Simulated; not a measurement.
# NiAgO2: parallel and opposed starts, part 2 of 3

A self-consistent run ends on one state, which hangs on the start. Several orders of NiAgO2 are therefore started and their energies compared.

Plane-wave spin-polarised DFT; first run at PBEsol with U = 6 eV on Ni d; each input names its own settings.

So far, largest site moment (μB): step 2 (start 1: ferro ++) 1.39.

### 3. Run 2 (antiferro +−)

Level of this step: PBEsol with U = 6 eV on Ni d; plane-wave spin-polarised DFT, collinear, default PAW files, self-consistent single point.

Now an order with opposed moments, at the same cutoff and smearing.

The shells start from the occupation matrices of the lowest run so far, in the hope that the orders share one orbital state.

input.yaml reads:

```yaml
crystal:
  lattice:
    - [2.9991629743, 0.0, 0.0]
    - [-1.4995814871, 2.5973513258, 0.0]
    - [0.0, 0.0, 12.315127]
  atoms:
    - { symbol: Ni, position: [0.0, 0.0, 0.5], spin: 2.0 }
    - { symbol: Ni, position: [0.0, 0.0, 0.0], spin: -2.0 }
    - { symbol: Ag, position: [0.66666667, 0.33333333, 0.75] }
    - { symbol: Ag, position: [0.33333333, 0.66666667, 0.25] }
    - { symbol: O, position: [0.33333333, 0.66666667, 0.418062] }
    - { symbol: O, position: [0.66666667, 0.33333333, 0.918062] }
    - { symbol: O, position: [0.66666667, 0.33333333, 0.581938] }
    - { symbol: O, position: [0.33333333, 0.66666667, 0.081938] }
magnetization:
  spin_polarized: true
kpoints:
  mp_grid: { grid: [12, 12, 4] }
hamiltonian:
  xc: pbesol
  hubbard:
    occupation_matrices:
      a0_more:
        matrix:
          - [0.9956, 0.0, 0.0, 0.0, 0.0]
          - [0.0, 0.9486, 0.0, 0.0, 0.0367]
          - [0.0, 0.0, 0.9486, 0.0367, 0.0]
          - [0.0, 0.0, 0.0367, 0.9649, 0.0]
          - [0.0, 0.0367, 0.0, 0.0, 0.9649]
      a0_less:
        matrix:
          - [0.995, 0.0, 0.0, 0.0, 0.0]
          - [0.0, 0.4976, 0.0, 0.0, 0.3792]
          - [0.0, 0.0, 0.4976, 0.3792, 0.0]
          - [0.0, 0.0, 0.3792, 0.7078, 0.0]
          - [0.0, 0.3792, 0.0, 0.0, 0.7078]
      a1_more:
        matrix:
          - [0.9956, 0.0, 0.0, 0.0, 0.0]
          - [0.0, 0.9486, 0.0, 0.0, -0.0367]
          - [0.0, 0.0, 0.9486, -0.0367, 0.0]
          - [0.0, 0.0, -0.0367, 0.9649, 0.0]
          - [0.0, -0.0367, 0.0, 0.0, 0.9649]
      a1_less:
        matrix:
          - [0.995, 0.0, 0.0, 0.0, 0.0]
          - [0.0, 0.4976, 0.0, 0.0, -0.3792]
          - [0.0, 0.0, 0.4976, -0.3792, 0.0]
          - [0.0, 0.0, -0.3792, 0.7078, 0.0]
          - [0.0, -0.3792, 0.0, 0.0, 0.7078]
    sites:
      - { site: 0, l: d, u_eff: 6.0, starting_ns: [{ spin: up, occupation_matrix: a0_more }, { spin: down, occupation_matrix: a0_less }] }
      - { site: 1, l: d, u_eff: 6.0, starting_ns: [{ spin: up, occupation_matrix: a1_less }, { spin: down, occupation_matrix: a1_more }] }
scf:
  occupations: { method: fermi_dirac, width: 0.1 }
  lower_state_search: "off"
checkpoint:
  write: ground.run
  compress: false
  write_wavefunctions: false
  write_every: 100000
output:
  write_density: true
  write_potential: true
  elf: true
  volumetric_format: npy
```

On the command line:

```sh
$ dft run input.yaml --threads 8 --pin off --max-ram 15360MiB --backend cpu --events-out ev --progress --plain --runs-dir out
```

Numbers of over 12 decimals in the logs are rounded to 6 here.

The program printed:

```text
[...]
Crystal: 8 atoms, lattice volume = 95.933 Å³
Basis set: ecut = 420 eV, 1817 PW (Γ)
Bands: 62, of which v1, the nominal top of the filled ones, is band 49 counted from 1 (48 counted from 0)
Symmetry: 12 space group operations
[...]
k-points: 69 of 576
[...]
Starting moments: Σ|m| = 4 μB on 2 of 8 sites
Starting magnetic order: altermagnet, g-wave, bulk spin-momentum locking; spin-degenerate planes through Γ normal to [0 0 1], [1 -1 0], [1 2 0], [2 1 0] of the run's lattice
[...]
SCF iter   1: F=—  HF=-28891.349011 eV  |F-HF|=—  |Δ(HF+E_count)|=         —  Δρ=1.09e-1 (↑1.09e-1 ↓1.09e-1)  dr2=2.74e1  dr2_m=2.73e0  M=0.000 μB ∫|m|=2.352 μB  β_m=0.30  ethr=3.10e-3  ⟨swp⟩=5.3  Hψ=28365  notcnv=0  defer=110
[...]
SCF iter  18: F=-28887.972537 eV  HF=-28887.972537 eV  |F-HF|=3.91e-9  |Δ(HF+E_count)|=   4.27e-8  Δρ=2.18e-6 (↑2.11e-6 ↓2.18e-6)  dr2=8.97e-9  dr2_m=2.00e-9  M=0.000 μB ∫|m|=3.642 μB  ethr=1.02e-10  ⟨swp⟩=1.0  Hψ=22852  notcnv=0
SCF 1 converged in 18 iterations: F = -28887.972537 eV  dr2 = 8.97e-9
[...]
SCF converged after 18 iterations
Magnetization: 0.0000 μB (49.0000 up, 49.0000 down)
Absolute magnetization: 3.6484 μB (∫|ρ↑−ρ↓|, with the PAW one-centre terms)
[...]
Per-site moments (μB) at R_I (Å): [(1.392910, 0.826706), (-1.392909, 0.826706), (1.4579463603861953e-7, 0.853753), (1.45794636175398e-7, 0.853753), (-0.153531, 0.826706), (0.153531, 0.826706), (-0.153531, 0.826706), (0.153531, 0.826706)]
Free energy (F): -28887.972537 eV
[...]
Internal energy: -28887.846802 eV  (E = F + TS)
E sigma→0 (E₀):  -28887.909670 eV
Entropy (-TS):   -0.125735 eV (-15.717 meV/atom)
Fermi energy:    11.112609 eV
[...]
--- Specified on-site occupations, and those of the state reported ---
  electrons in the specified blocks: 16.4568 specified, 16.4554 found
  site 0 (l=d) ↓: largest change of an orbital's occupation 0.0022; electrons 3.4058 specified, 3.4042 found; spectral distance 0.0008
  site 1 (l=d) ↑: largest change of an orbital's occupation 0.0022; electrons 3.4058 specified, 3.4042 found; spectral distance 0.0008
[...]
--- Band table (eV; the first three rows and the last of 138) ---
  k-point 0 ↑: bands = [... 45 lower, 9.6755, 10.2679, 10.2679, 11.5761, 11.5761, 12.9172, 14.4287, 14.6379, ... 9 higher]
  k-point 1 ↑: bands = [... 45 lower, 9.7501, 10.2157, 10.2157, 11.5823, 11.5823, 13.0933, 14.1091, 14.6377, ... 9 higher]
  k-point 2 ↑: bands = [... 45 lower, 9.8412, 10.1449, 10.1449, 11.5887, 11.5887, 13.5281, 13.5702, 14.6375, ... 9 higher]
  k-point 68 ↓: bands = [... 45 lower, 9.0686, 10.0281, 10.0281, 11.1984, 11.1984, 14.3252, 14.3252, 17.2476, ... 9 higher]
Occupation matrices written to <dir>
```

It took 12 s on 8 threads of Arm Neoverse V2, shared host; peak memory 1.1 GiB; 84 s of CPU time.

Site moment by atom:

| atom | site moment (μB) |
| --- | --- |
| Ni1 | 1.39 |
| Ni2 | -1.39 |
| Ag3 | 0.00 |
| Ag4 | 0.00 |
| O5 | -0.15 |
| O6 | 0.15 |
| O7 | -0.15 |
| O8 | 0.15 |

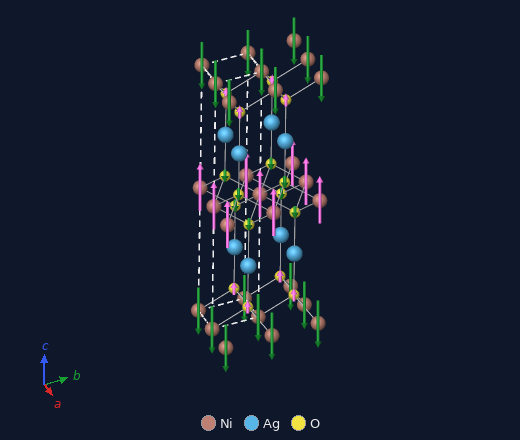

Site moment as arrows, the longest 1.39 μB. Up and down stand for the sign. Arrows give size and sign along the axis of quantisation, drawn up and down the page. Each arrow also spans its atom, so small moments look longer than they are. The two directions have two colours. Bonds to atoms that aren't drawn are left out. 2×2×1 cells are drawn. Some periodic images of atoms are drawn too.

The run ends antiferromagnetic, with moments up to 1.39 μB, 2.23 meV an atom above the first run in free energy.

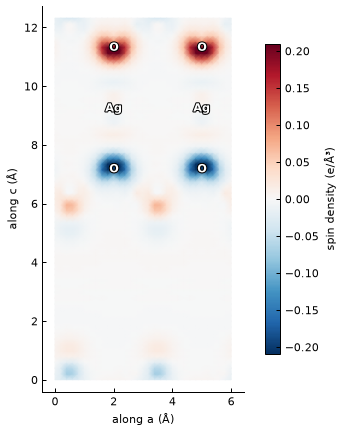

Spin density in the ac plane at fractional y = 0.333, with atoms of Ag and O within 0.2 Å of it.

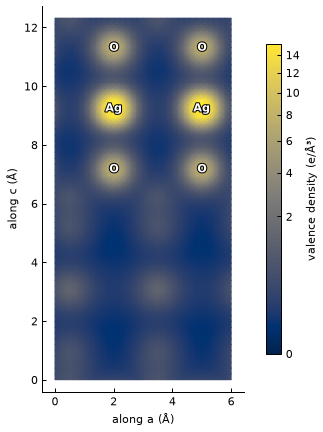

Valence density in the ac plane at fractional y = 0.333, with atoms of Ag and O within 0.2 Å of it. It is the smooth field of the valence electrons, not physical close to the nuclei. The colour scale is stretched toward low values.

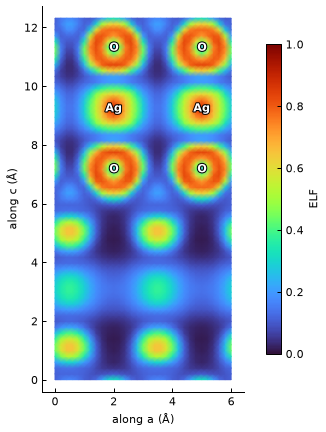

ELF in the ac plane at fractional y = 0.333, with atoms of Ag and O within 0.2 Å of it. It is the smooth field of the valence electrons, not physical close to the nuclei.

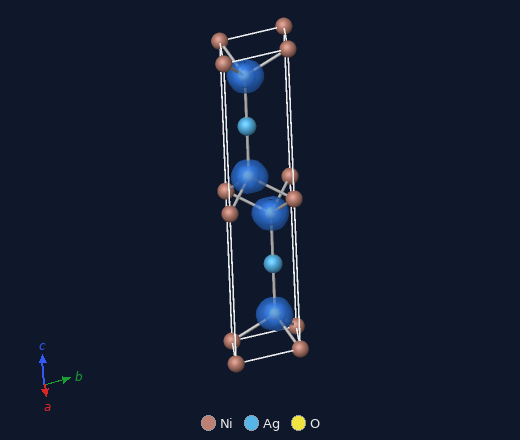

Surface of ELF = 0.78. Bonds to atoms that aren't drawn are left out.

### 4. Start 3: antiferro q=(0,1/2,1/2) +−+−

Wavevectors q are in fractions of the reciprocal vectors of the first cell as typed.

The shells start from the occupation matrices of the lowest run so far, in the hope that the orders share one orbital state.

The cell is doubled to 16 atoms to hold this order.

input.yaml reads:

```yaml
crystal:
  lattice:
    - [2.9991629743, 0.0, 0.0]
    - [-2.9991629742, 5.1947026516, 0.0]
    - [-1.4995814871, 2.5973513258, 12.315127]
  atoms:
    - { symbol: Ni, position: [0.0, 0.75, 0.5], spin: 2.0 }
    - { symbol: Ni, position: [0.0, 0.25, 0.5], spin: -2.0 }
    - { symbol: Ni, position: [0.0, 0.0, 0.0], spin: 2.0 }
    - { symbol: Ni, position: [0.0, 0.5, 0.0], spin: -2.0 }
    - { symbol: Ag, position: [0.66666667, 0.791666665, 0.75] }
    - { symbol: Ag, position: [0.66666667, 0.291666665, 0.75] }
    - { symbol: Ag, position: [0.33333333, 0.208333335, 0.25] }
    - { symbol: Ag, position: [0.33333333, 0.708333335, 0.25] }
    - { symbol: O, position: [0.33333333, 0.124302335, 0.418062] }
    - { symbol: O, position: [0.33333333, 0.624302335, 0.418062] }
    - { symbol: O, position: [0.66666667, 0.707635665, 0.918062] }
    - { symbol: O, position: [0.66666667, 0.207635665, 0.918062] }
    - { symbol: O, position: [0.66666667, 0.875697665, 0.581938] }
    - { symbol: O, position: [0.66666667, 0.375697665, 0.581938] }
    - { symbol: O, position: [0.33333333, 0.292364335, 0.081938] }
    - { symbol: O, position: [0.33333333, 0.792364335, 0.081938] }
magnetization:
  spin_polarized: true
kpoints:
  mp_grid: { grid: [11, 11, 11] }
hamiltonian:
  xc: pbesol
  hubbard:
    occupation_matrices:
      a0_more:
        matrix:
          - [0.9956, 0.0, 0.0, 0.0, 0.0]
          - [0.0, 0.9486, 0.0, 0.0, 0.0367]
          - [0.0, 0.0, 0.9486, 0.0367, 0.0]
          - [0.0, 0.0, 0.0367, 0.9649, 0.0]
          - [0.0, 0.0367, 0.0, 0.0, 0.9649]
      a0_less:
        matrix:
          - [0.995, 0.0, 0.0, 0.0, 0.0]
          - [0.0, 0.4976, 0.0, 0.0, 0.3792]
          - [0.0, 0.0, 0.4976, 0.3792, 0.0]
          - [0.0, 0.0, 0.3792, 0.7078, 0.0]
          - [0.0, 0.3792, 0.0, 0.0, 0.7078]
      a1_more:
        matrix:
          - [0.9956, 0.0, 0.0, 0.0, 0.0]
          - [0.0, 0.9486, 0.0, 0.0, -0.0367]
          - [0.0, 0.0, 0.9486, -0.0367, 0.0]
          - [0.0, 0.0, -0.0367, 0.9649, 0.0]
          - [0.0, -0.0367, 0.0, 0.0, 0.9649]
      a1_less:
        matrix:
          - [0.995, 0.0, 0.0, 0.0, 0.0]
          - [0.0, 0.4976, 0.0, 0.0, -0.3792]
          - [0.0, 0.0, 0.4976, -0.3792, 0.0]
          - [0.0, 0.0, -0.3792, 0.7078, 0.0]
          - [0.0, -0.3792, 0.0, 0.0, 0.7078]
    sites:
      - { site: 0, l: d, u_eff: 6.0, starting_ns: [{ spin: up, occupation_matrix: a0_more }, { spin: down, occupation_matrix: a0_less }] }
      - { site: 1, l: d, u_eff: 6.0, starting_ns: [{ spin: up, occupation_matrix: a0_less }, { spin: down, occupation_matrix: a0_more }] }
      - { site: 2, l: d, u_eff: 6.0, starting_ns: [{ spin: up, occupation_matrix: a1_more }, { spin: down, occupation_matrix: a1_less }] }
      - { site: 3, l: d, u_eff: 6.0, starting_ns: [{ spin: up, occupation_matrix: a1_less }, { spin: down, occupation_matrix: a1_more }] }
scf:
  occupations: { method: fermi_dirac, width: 0.1 }
  lower_state_search: "off"
checkpoint:
  write: ground.run
  compress: false
  write_wavefunctions: false
  write_every: 100000
```

The program printed:

```text
[...]
Crystal: 16 atoms, lattice volume = 191.867 Å³
Basis set: ecut = 420 eV, 3693 PW (Γ)
Bands: 123, of which v1, the nominal top of the filled ones, is band 98 counted from 1 (97 counted from 0)
Symmetry: 4 space group operations
[...]
k-points: 216 of 1331 (time reversal used)
[...]
Starting moments: Σ|m| = 8 μB on 4 of 16 sites
[...]
Free energy (F): -57775.804797 eV
[...]
Internal energy: -57775.560465 eV  (E = F + TS)
E sigma→0 (E₀):  -57775.682631 eV
Entropy (-TS):   -0.244331 eV (-15.271 meV/atom)
Fermi energy:    11.029063 eV
[...]
--- Specified on-site occupations, and those of the state reported ---
  electrons in the specified blocks: 32.9136 specified, 32.9325 found
[...]
Occupation matrices written to <dir>
[key lines of the parts left out:]
SCF converged after 20 iterations
Magnetization: -0.0001 μB (98.0000 up, 98.0000 down)
```

Run time: 4.5 min. Hardware: 8 threads; peak memory 7.5 GiB.

Site moment by atom:

| atom | site moment (μB) |
| --- | --- |
| Ni1 | 1.40 |
| Ni2 | -1.40 |
| Ni3 | 1.40 |
| Ni4 | -1.40 |
| Ag5 | 0.00 |
| Ag6 | 0.00 |
| Ag7 | 0.02 |
| Ag8 | -0.02 |
| O9 | 0.06 |
| O10 | -0.06 |
| O11 | 0.06 |
| O12 | -0.06 |
| O13 | -0.06 |
| O14 | 0.06 |
| O15 | 0.06 |
| O16 | -0.06 |

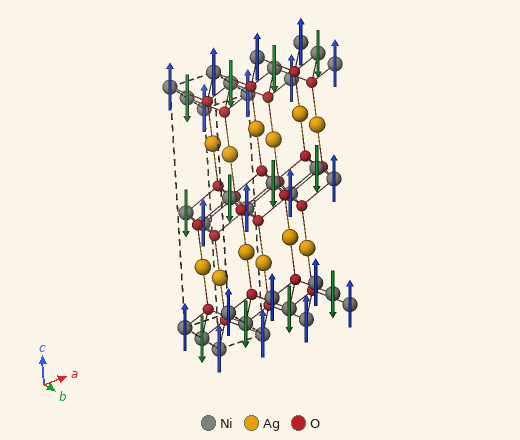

Site moment as arrows, the longest 1.4 μB. Up and down stand for the sign. Arrows give size and sign along the axis of quantisation, drawn up and down the page. The two directions have two colours. Bonds to atoms that aren't drawn are left out. 3×1×1 cells are drawn. Some periodic images of atoms are drawn too.

The run ends antiferromagnetic, with moments up to 1.4 μB, 11.0 meV an atom above the first run in free energy.

### 5. Run 4 (antiferro q=(0,1/2,0) +−+−)

A self-consistent run from these starting moments shows which magnetic state they lead to.

The shells start from the occupation matrices of the lowest run so far, in the hope that the orders share one orbital state.

This order needs a doubled cell of 16 atoms.

This run holds the same structure in another cell (c 12.675 → 12.315 Å, α 76.3 → 90.0°, β 96.8 → 90.0°).

input.yaml, the sections that differ from step 4:

```yaml
crystal:
  lattice:
    - [2.9991629743, 0.0, 0.0]
    - [-2.9991629742, 5.1947026516, 0.0]
    - [0.0, 0.0, 12.315127]
  atoms:
    - { symbol: Ni, position: [0.0, 0.0, 0.5], spin: 2.0 }
    - { symbol: Ni, position: [0.0, 0.5, 0.5], spin: -2.0 }
    - { symbol: Ni, position: [0.0, 0.0, 0.0], spin: 2.0 }
    - { symbol: Ni, position: [0.0, 0.5, 0.0], spin: -2.0 }
    - { symbol: Ag, position: [0.66666667, 0.166666665, 0.75] }
    - { symbol: Ag, position: [0.66666667, 0.666666665, 0.75] }
    - { symbol: Ag, position: [0.33333333, 0.333333335, 0.25] }
    - { symbol: Ag, position: [0.33333333, 0.833333335, 0.25] }
    - { symbol: O, position: [0.33333333, 0.333333335, 0.418062] }
    - { symbol: O, position: [0.33333333, 0.833333335, 0.418062] }
    - { symbol: O, position: [0.66666667, 0.166666665, 0.918062] }
    - { symbol: O, position: [0.66666667, 0.666666665, 0.918062] }
    - { symbol: O, position: [0.66666667, 0.166666665, 0.581938] }
    - { symbol: O, position: [0.66666667, 0.666666665, 0.581938] }
    - { symbol: O, position: [0.33333333, 0.333333335, 0.081938] }
    - { symbol: O, position: [0.33333333, 0.833333335, 0.081938] }
kpoints:
  mp_grid: { grid: [12, 6, 4] }
# magnetization, hamiltonian, scf, checkpoint: as in step 4
```

The program printed:

```text
[...]
Crystal: 16 atoms, lattice volume = 191.867 Å³
Basis set: ecut = 420 eV, 3695 PW (Γ)
Bands: 123, of which v1, the nominal top of the filled ones, is band 98 counted from 1 (97 counted from 0)
Symmetry: 8 space group operations
[...]
k-points: 75 of 288
[...]
Starting moments: Σ|m| = 8 μB on 4 of 16 sites
[...]
Free energy (F): -57775.813709 eV
[...]
Internal energy: -57775.568004 eV  (E = F + TS)
E sigma→0 (E₀):  -57775.690856 eV
Entropy (-TS):   -0.245705 eV (-15.357 meV/atom)
Fermi energy:    11.040825 eV
[...]
--- Specified on-site occupations, and those of the state reported ---
  electrons in the specified blocks: 32.9136 specified, 32.9296 found
[...]
Occupation matrices written to <dir>
[key lines of the parts left out:]
SCF converged after 16 iterations
Magnetization: 0.0000 μB (98.0000 up, 98.0000 down)
```

Elapsed: 35 s, on 8 threads; peak memory 3.2 GiB; 4.6 min of CPU time.

The run ends antiferromagnetic, with moments up to 1.40 μB, 10.4 meV an atom above the first run in free energy.

### 6. Start 5: antiferro q=(0,0,1/2) +−+−

The shells start from the occupation matrices of the lowest run so far, in the hope that the orders share one orbital state.

This order needs a doubled cell of 16 atoms.

This run holds the same structure in another cell (b 5.998 → 2.999 Å, c 12.315 → 24.630 Å).

input.yaml, the sections that differ from step 5:

```yaml
crystal:
  lattice:
    - [2.9991629743, 0.0, 0.0]
    - [-1.4995814871, 2.5973513258, 0.0]
    - [0.0, 0.0, 24.630254]
  atoms:
    - { symbol: Ni, position: [0.0, 0.0, 0.25], spin: 2.0 }
    - { symbol: Ni, position: [0.0, 0.0, 0.75], spin: -2.0 }
    - { symbol: Ni, position: [0.0, 0.0, 0.0], spin: 2.0 }
    - { symbol: Ni, position: [0.0, 0.0, 0.5], spin: -2.0 }
    - { symbol: Ag, position: [0.66666667, 0.33333333, 0.375] }
    - { symbol: Ag, position: [0.66666667, 0.33333333, 0.875] }
    - { symbol: Ag, position: [0.33333333, 0.66666667, 0.125] }
    - { symbol: Ag, position: [0.33333333, 0.66666667, 0.625] }
    - { symbol: O, position: [0.33333333, 0.66666667, 0.209031] }
    - { symbol: O, position: [0.33333333, 0.66666667, 0.709031] }
    - { symbol: O, position: [0.66666667, 0.33333333, 0.459031] }
    - { symbol: O, position: [0.66666667, 0.33333333, 0.959031] }
    - { symbol: O, position: [0.66666667, 0.33333333, 0.290969] }
    - { symbol: O, position: [0.66666667, 0.33333333, 0.790969] }
    - { symbol: O, position: [0.33333333, 0.66666667, 0.040969] }
    - { symbol: O, position: [0.33333333, 0.66666667, 0.540969] }
kpoints:
  mp_grid: { grid: [12, 12, 2] }
# magnetization, hamiltonian, scf, checkpoint: as in step 5
```

The program printed:

```text
[...]
Crystal: 16 atoms, lattice volume = 191.867 Å³
Basis set: ecut = 420 eV, 3611 PW (Γ)
Bands: 123, of which v1, the nominal top of the filled ones, is band 98 counted from 1 (97 counted from 0)
Symmetry: 12 space group operations
[...]
k-points: 38 of 288 (time reversal used)
[...]
Starting moments: Σ|m| = 8 μB on 4 of 16 sites
[...]
Free energy (F): -57775.962407 eV
[...]
Internal energy: -57775.735951 eV  (E = F + TS)
E sigma→0 (E₀):  -57775.849179 eV
Entropy (-TS):   -0.226456 eV (-14.153 meV/atom)
Fermi energy:    11.094552 eV
[...]
--- Specified on-site occupations, and those of the state reported ---
  electrons in the specified blocks: 32.9136 specified, 32.9122 found
[...]
Occupation matrices written to <dir>
[key lines of the parts left out:]
SCF converged after 19 iterations
Magnetization: 0.0000 μB (98.0000 up, 98.0000 down)
```

Elapsed: 22 s, on 8 threads; peak memory 2.1 GiB.

The run ends antiferromagnetic, with moments up to 1.39 μB, 1.15 meV an atom above the first run in free energy.

(Part 2 of 3 ends here.)

[Logs and program files are shortened in this print: banners, set-up blocks, solver, clock and traceback lines can be left out without a mark of their own.]

[Logs are printed without paths, hosts, clocks, repeated set-up lines and the standing remarks that a program may print on its own settings, such as how far it seeks lower states.]

[Hosts, paths, dates, database ids (printed as entryN), source tags and the programs' standing remarks are cut or masked in the printed files.]

[Where a cell is said to come from a database of computed structures, the database is the Materials Project.]
